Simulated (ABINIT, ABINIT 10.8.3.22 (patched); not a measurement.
**Li3OBr (Pm-3m): RPA correlation energy against the basis**

How does the RPA correlation energy of Li3OBr (Pm-3m) approach its basis limit?

Program: ABINIT 10.8.3.22 (patched build). Level of theory: LDA and many-body steps on it, plane waves. Results are calculated unless marked as measured.

## 1. Set-up

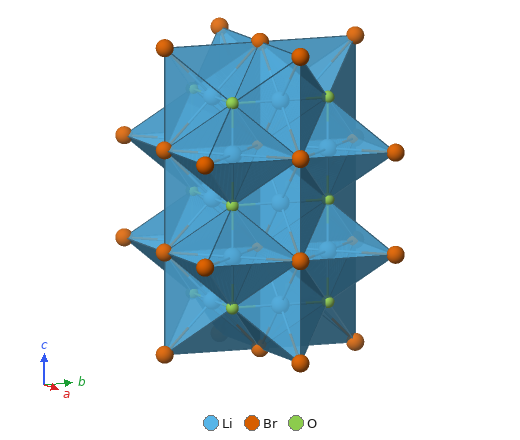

Start, viewed slightly off an axis; lithium blue, bromine orange, oxygen green. 1×1×2 cells are drawn. Some periodic images of atoms are drawn too.

The cell and positions are those that the Materials Project relaxed with its own functionals (PBE, PBE+U or r2SCAN), kept fixed.

## 2. Empty states on the mesh, 2×2×2 mesh, 212 bands

This step: ABINIT 10.8.3.22 (patched build); DFT, LDA, plane waves, norm-conserving pseudopotentials.

The sums over transitions need many empty states on a uniform mesh; this step solves for them.

Contents of run.abi:

```
acell 3*1.0 Angstrom
rprim 
  3.948643000000 0.000000000000 0.000000000000
  0.000000000000 3.948643000000 0.000000000000
  0.000000000000 0.000000000000 3.948643000000
ntypat 3
znucl 3 35 8
natom 5
typat 1 1 1 2 3
xred 
  0.500000000000 0.000000000000 0.000000000000
  0.000000000000 0.000000000000 0.500000000000
  0.000000000000 0.500000000000 0.000000000000
  0.500000000000 0.500000000000 0.500000000000
  0.000000000000 0.000000000000 0.000000000000
pp_dirpath "pseudos"
pseudos "Li.upf, Br.upf, O.upf"
ecut 36
ngkpt 2 2 2
nshiftk 1
shiftk 0 0 0
kptopt 1
chksymbreak 0
iscf -2
irdden 1
istwfk *1
nband 212
nbdbuf 18
tolwfr 1e-09
nstep 60
prtvol 0
indata_prefix "in"
outdata_prefix "out"
tmpdata_prefix "tmp"
```

Command:

```
abinit run.abi > log
```

Numbers of over 12 decimals in the logs are rounded to 6 here.

The log of the run:

```text
.Version 10.8.3.22 of ABINIT. v10.8.2 released Aug 2026.

 Symmetries : space group Pm -3 m (#221); Bravais cP (primitive cubic)
[... echo of the input left out ...]
== DATASET  1 ==================================================================
-   mpi_nproc: 1, omp_nthreads: -1 (-1 if OMP is not activated)

--- !DatasetInfo
iteration_state: {dtset: 1, }
dimensions: {natom: 5, nkpt: 4, mband: 212, nsppol: 1, nspinor: 1, nspden: 1, mpw: 4337, }
cutoff_energies: {ecut:  36.0, pawecutdg:  -1.0, }
electrons: {nelect:   2.20000000E+01, charge:   0.00000000E+00, occopt:   1.00000000E+00, tsmear:   1.00000000E-02, }

 Real(R)+Recip(G) space primitive vectors, cartesian coordinates (Bohr,Bohr^-1):
 R(1)=  7.4618538  0.0000000  0.0000000  G(1)=  0.1340150  0.0000000  0.0000000
 R(2)=  0.0000000  7.4618538  0.0000000  G(2)=  0.0000000  0.1340150  0.0000000
 R(3)=  0.0000000  0.0000000  7.4618538  G(3)=  0.0000000  0.0000000  0.1340150
 Unit cell volume ucvol=  4.1547052E+02 bohr^3
 Angles (23,13,12)=  9.00000000E+01  9.00000000E+01  9.00000000E+01 degrees

 getcut: wavevector=  0.0000  0.0000  0.0000  ngfft=  45  45  45
         ecut(hartree)=     36.000   => boxcut(ratio)=   2.18318

--- Pseudopotential description ------------------------------------------------
- Li Generated using ONCVPSP code by D. R. Hamann
-  3.00000   3.00000  180309                  znucl, zion, pspdat
12 -1012 1 -1 1944                            pspcod,pspxc,lmax,lloc,mmax
     nproj     2     2     0
  pspatm : epsatm=    2.61415252
         --- l  ekb(1:nproj) -->
             0   -4.854561   -1.448487
             1   -2.179236   -0.444438
 pspatm: atomic psp has been read  and splines computed

- Br Generated using ONCVPSP code by D. R. Hamann
- 35.00000   7.00000  180309                  znucl, zion, pspdat
12 -1012 2 -1 1084                            pspcod,pspxc,lmax,lloc,mmax
     nproj     2     2     2
  pspatm : epsatm=   10.24179696
         --- l  ekb(1:nproj) -->
             0    8.567727    0.916355
[...]
pspatm: atomic psp has been read  and splines computed

- O Generated using ONCVPSP code by D. R. Hamann
-  8.00000   6.00000  201201                  znucl, zion, pspdat
12 -1012 2 -1 926                             pspcod,pspxc,lmax,lloc,mmax
     nproj     2     2     1
  pspatm : epsatm=    6.27558587
         --- l  ekb(1:nproj) -->
[...]
2   -1.033686
 pspatm: atomic psp has been read  and splines computed

--------------------------------------------------------------------------------

================================================================================
 prteigrs : about to open file out_EIG
 Non-SCF case, kpt    1 (  0.00000  0.00000  0.00000), residuals and eigenvalues=
  7.12E-11  5.73E-11  7.48E-10  6.30E-11  6.53E-10  3.38E-11  3.21E-11  7.49E-10
  6.73E-11  1.34E-10  1.27E-10  1.25E-10  4.77E-11  3.67E-10  1.15E-10  6.13E-10
  9.96E-10  3.33E-11  6.35E-11  4.25E-10  2.52E-11  1.77E-10  5.57E-10  3.60E-11
[...]
7.24E-05  3.41E-05  1.98E-04  1.25E-03
 -1.4989E+00 -1.4964E+00 -1.4964E+00 -4.8496E-01 -4.4944E-01 -3.9808E-02
 -3.9808E-02 -3.9808E-02  5.3807E-02  5.3807E-02  5.3807E-02  2.3300E-01
  2.9443E-01  2.9443E-01  4.8856E-01  4.8856E-01  4.8856E-01  4.9867E-01
[...]
4.3508E+00  4.3508E+00  4.3508E+00  4.3833E+00  4.3833E+00  4.3833E+00
  4.4175E+00  4.4432E+00  4.4432E+00  4.4432E+00  4.4640E+00  4.4861E+00
  4.4866E+00  4.4967E+00
 prteigrs : prtvol=0 or 1, do not print more k-points.

--- !ResultsGS
iteration_state: {dtset: 1, }
comment   : Summary of ground state results
lattice_vectors:
- [  7.4618538,   0.0000000,   0.0000000, ]
- [  0.0000000,   7.4618538,   0.0000000, ]
- [  0.0000000,   0.0000000,   7.4618538, ]
lattice_lengths: [   7.46185,    7.46185,    7.46185, ]
lattice_angles: [ 90.000,  90.000,  90.000, ] # degrees, (23, 13, 12)
lattice_volume:   4.1547052E+02
convergence: {deltae:  0.000E+00, res2:  0.000E+00, residm:  9.990E-10, diffor:  0.000E+00, }
etotal    :  -5.38859351E+01
entropy   :   0.00000000E+00
fermie    :   6.90579911E-02
cartesian_stress_tensor: null
pressure_GPa: null
xred      :
- [  5.0000E-01,   0.0000E+00,   0.0000E+00, Li]
- [  0.0000E+00,   0.0000E+00,   5.0000E-01, Li]
- [  0.0000E+00,   5.0000E-01,   0.0000E+00, Li]
- [  5.0000E-01,   5.0000E-01,   5.0000E-01, Br]
- [  0.0000E+00,   0.0000E+00,   0.0000E+00,  O]
cartesian_forces: null
force_length_stats: {min: null, max: null, mean: null, }

 Integrated electronic density in atomic spheres:
 ------------------------------------------------
 Atom  Sphere_radius  Integrated_density
[...]
================================================================================

 ----iterations are completed or convergence reached----

 Mean square residual over all n,k,spin=   32.347E-11; max=  99.901E-11
 reduced coordinates (array xred) for    5 atoms
[...]
0.500000000000      0.500000000000      0.500000000000
       0.000000000000      0.000000000000      0.000000000000

 cartesian coordinates (angstrom) at end:
    1      1.974322     0.000000     0.000000
    2      0.000000     0.000000     1.974322
    3      0.000000     1.974322     0.000000
    4      1.974322     1.974322     1.974322
    5      0.000000     0.000000     0.000000
 length scales=  1.889726125908  1.889726125908  1.889726125908 bohr
              =  1.000000000000  1.000000000000  1.000000000000 angstroms
 prteigrs : about to open file out_EIG
 Eigenvalues (hartree) for nkpt=   4  k points:
 kpt#   1, nband=212, wtk=  0.12500, kpt=  0.0000  0.0000  0.0000 (reduced coord)
[...]
4.24981    4.26111    4.26111    4.34382    4.34382    4.34382    4.35084    4.35084
   4.35084    4.38332    4.38332    4.38332    4.41752    4.44315    4.44315    4.44317
   4.46399    4.48610    4.48663    4.49673
 prteigrs : prtvol=0 or 1, do not print more k-points.

== END DATASET(S) ==============================================================
================================================================================

 -outvars: echo values of variables after computation  --------
            nband         212
             nkpt           4
          spgroup         221
 [... the other variables as echoed above ...]

 Calculation completed.
```

Elapsed: 64 s, on 1 MPI rank of AMD EPYC 9R45, shared host; peak memory 0.13 GiB.

Numbers from this step:

```
gap                                                           : 4.253 eV
k of the valence top                                          : 0.5, 0.5, 0
k of the conduction bottom                                    : 0.5, 0.5, 0
least direct gap                                              : 4.253 eV
k points computed                                             : 4
lowest point of the top converged band, above the valence top : 110.5566 eV
```

On this mesh the gap is 4.253 eV.

The density comes from a self-consistent run that is not shown.

## 3. RPA energy: 2×2×2 mesh, 41 bands, screening to 43.5 eV

The RPA dielectric matrix is built and inverted for each q.

This step: RPA screening on LDA, plane waves, norm-conserving pseudopotentials.

run.abi: that of step 2 with these lines changed.

```diff
@@ -23,10 +23,15 @@
 chksymbreak 0
-iscf -2
-irdden 1
 istwfk *1
-nband 212
-nbdbuf 18
-tolwfr 1e-09
-nstep 60
-prtvol 0
+occopt 1
+irdwfk 1
+optdriver 3
+nband 41
+ecuteps 1.6
+inclvkb 2
+awtr 1
+symchi 1
+gwcalctyp 1
+nfreqre 0
+nfreqim 8
+gwrpacorr 1
 indata_prefix "in"
```

Command:

```
abinit run.abi > log
```

The log of the run:

```text
.Version 10.8.3.22 of ABINIT. v10.8.2 released Aug 2026.

 Symmetries : space group Pm -3 m (#221); Bravais cP (primitive cubic)
[... echo of the input left out ...]
== DATASET  1 ==================================================================
-   mpi_nproc: 1, omp_nthreads: -1 (-1 if OMP is not activated)

--- !DatasetInfo
iteration_state: {dtset: 1, }
dimensions: {natom: 5, nkpt: 4, mband: 41, nsppol: 1, nspinor: 1, nspden: 1, mpw: 4337, }
cutoff_energies: {ecut:  36.0, pawecutdg:  -1.0, }
electrons: {nelect:   2.20000000E+01, charge:   0.00000000E+00, occopt:   1.00000000E+00, tsmear:   1.00000000E-02, }

 SCREENING: Calculation of the susceptibility and dielectric matrices

 Based on a program developped by R.W. Godby, V. Olevano, G. Onida, and L. Reining.
 Incorporated in ABINIT by V. Olevano, G.-M. Rignanese, and M. Torrent.
.Using double precision arithmetic ; gwpc =  8

[... cell and pseudopotentials left out ...]
--------------------------------------------------------------------------------

 ==== K-mesh for the wavefunctions ====
 Number of points in the irreducible wedge :     4
[... list of points left out ...]
 Together with 48 symmetry operations and time-reversal symmetry
 yields     8 points in the full Brillouin Zone.

 ==== Q-mesh for the screening function ====
 Number of points in the irreducible wedge :     4
[... list of points left out ...]
 Together with 48 symmetry operations and time-reversal symmetry
 yields     8 points in the full Brillouin Zone.

 setmesh: FFT mesh size selected  =    25x   25x   25
          total number of points  =        15625

 vcoul_init : cutoff-mode = AUXILIARY_FUNCTION
 q-points for optical limit:   1
     1)      0.000010    0.000020    0.000030

- screening: taking advantage of time-reversal symmetry
- Maximum band index for partially occupied states nbvw = 11
- Remaining bands to be divided among processors   nbcw = 30
- Number of bands treated by each node ~30

 Number of electrons calculated from density =   22.0000; Expected =   22.0000
 average of density, n =  0.052952
 r_s =    1.6520
 omega_plasma =   22.1971 [eV]

 calculating chi0 at frequencies [eV] :
  1    0.000000E+00    0.000000E+00
  2    0.000000E+00    1.343289E+03
  3    0.000000E+00    2.404413E+02
[...]
8    0.000000E+00    3.079585E+00
  9    0.000000E+00    5.512287E-01

--------------------------------------------------------------------------------
  q-point number  1        q = ( 0.000000, 0.000000, 0.000000) [r.l.u.]
--------------------------------------------------------------------------------
[... chi0 elements left out ...]
  [... further frequencies ...]

 For q-point:  0.000010 0.000020 0.000030
  dielectric constant =   4.5262
  dielectric constant without local fields =   4.9944

  Average fulfillment of the sum rule on Im[epsilon] for q-point    1 :     45.38  [%]
[... wings left out ...]
  q-point number  2        q = ( 0.500000, 0.000000, 0.000000) [r.l.u.]
--------------------------------------------------------------------------------
[... chi0 elements left out ...]
  [... further frequencies ...]

  Average fulfillment of the sum rule on Im[epsilon] for q-point    2 :     56.39  [%]

 [... 2 further q-points ...]
```

It took 2.8 s on 1 MPI rank; peak memory 0.15 GiB.

Numbers from this step:

| Item | Value |
| --- | --- |
| ε∞ with local fields, on this mesh, along the program's q direction | 4.526 |
| the same without local fields | 4.994 |
| plasma frequency | 22.20 eV |
| plane waves in the screening matrix | 33 |
| RPA correlation energy | -7.582 eV |

Local fields lower ε∞ by 9 %. On a Γ-centred mesh this coarse the value itself is usually too large, while a short band sum pulls it down.

## 4. RPA energy: 2×2×2 mesh, 75 bands, screening to 70.7 eV

run.abi: that of step 3 with these lines changed.

```diff
@@ -27,4 +27,4 @@
 optdriver 3
-nband 41
-ecuteps 1.6
+nband 75
+ecuteps 2.6
 inclvkb 2
```

Command:

```
abinit run.abi > log
```

The log of the run:

```text
.Version 10.8.3.22 of ABINIT. v10.8.2 released Aug 2026.

 Symmetries : space group Pm -3 m (#221); Bravais cP (primitive cubic)
[... echo of the input left out ...]
== DATASET  1 ==================================================================
-   mpi_nproc: 1, omp_nthreads: -1 (-1 if OMP is not activated)

--- !DatasetInfo
iteration_state: {dtset: 1, }
dimensions: {natom: 5, nkpt: 4, mband: 75, nsppol: 1, nspinor: 1, nspden: 1, mpw: 4337, }
cutoff_energies: {ecut:  36.0, pawecutdg:  -1.0, }
electrons: {nelect:   2.20000000E+01, charge:   0.00000000E+00, occopt:   1.00000000E+00, tsmear:   1.00000000E-02, }

 SCREENING: Calculation of the susceptibility and dielectric matrices

 Based on a program developped by R.W. Godby, V. Olevano, G. Onida, and L. Reining.
 Incorporated in ABINIT by V. Olevano, G.-M. Rignanese, and M. Torrent.
.Using double precision arithmetic ; gwpc =  8

[... cell and pseudopotentials left out ...]
--------------------------------------------------------------------------------

 ==== K-mesh for the wavefunctions ====
 Number of points in the irreducible wedge :     4
[...]
- Number of bands treated by each node ~64

 Number of electrons calculated from density =   22.0000; Expected =   22.0000
 average of density, n =  0.052952
 r_s =    1.6520
 omega_plasma =   22.1971 [eV]

 calculating chi0 at frequencies [eV] :
  1    0.000000E+00    0.000000E+00
  2    0.000000E+00    1.343289E+03
  3    0.000000E+00    2.404413E+02
[...]
8    0.000000E+00    3.079585E+00
  9    0.000000E+00    5.512287E-01

--------------------------------------------------------------------------------
  q-point number  1        q = ( 0.000000, 0.000000, 0.000000) [r.l.u.]
--------------------------------------------------------------------------------
[... chi0 elements left out ...]
  [... further frequencies ...]

 For q-point:  0.000010 0.000020 0.000030
  dielectric constant =   4.4871
  dielectric constant without local fields =   5.0159

  Average fulfillment of the sum rule on Im[epsilon] for q-point    1 :     64.42  [%]
[... wings left out ...]
  q-point number  2        q = ( 0.500000, 0.000000, 0.000000) [r.l.u.]
--------------------------------------------------------------------------------
[... chi0 elements left out ...]
  [... further frequencies ...]

  Average fulfillment of the sum rule on Im[epsilon] for q-point    2 :     71.53  [%]

 [... 2 further q-points ...]
```

Wall time 4.5 s (1 MPI rank); peak memory 0.18 GiB.

Numbers from this step:

| Item | Value |
| --- | --- |
| ε∞ with local fields, on this mesh, along the program's q direction | 4.487 |
| the same without local fields | 5.016 |
| plasma frequency | 22.20 eV |
| plane waves in the screening matrix | 81 |
| RPA correlation energy | -12.87 eV |

(Part 1 of 2 ends here.)

[Paths, hosts, dates, memory and timing lines, banners, echoed tables and standing remarks are left out of the program output.]

[Logs are printed without paths, hosts, clocks, repeated set-up lines and the standing remarks that a program may print on its own settings, such as how far it seeks lower states.]

[Runs of the session that timed out or met a known fault of the program may be left out.]

[Hosts, paths, dates, database ids (printed as entryN), source tags and the programs' standing remarks are cut or masked in the printed files.]

[G0W0 gaps are taken among the corrected bands and points alone; a level outside them can change the order at an edge.]

[Where the unnamed code stands beside ABINIT at settings called matched, ABINIT's density can come from a denser mesh and the files from another edition; pairs whose starting gaps differed by over 0.03 eV were left out, so agreement reads better than it is.]
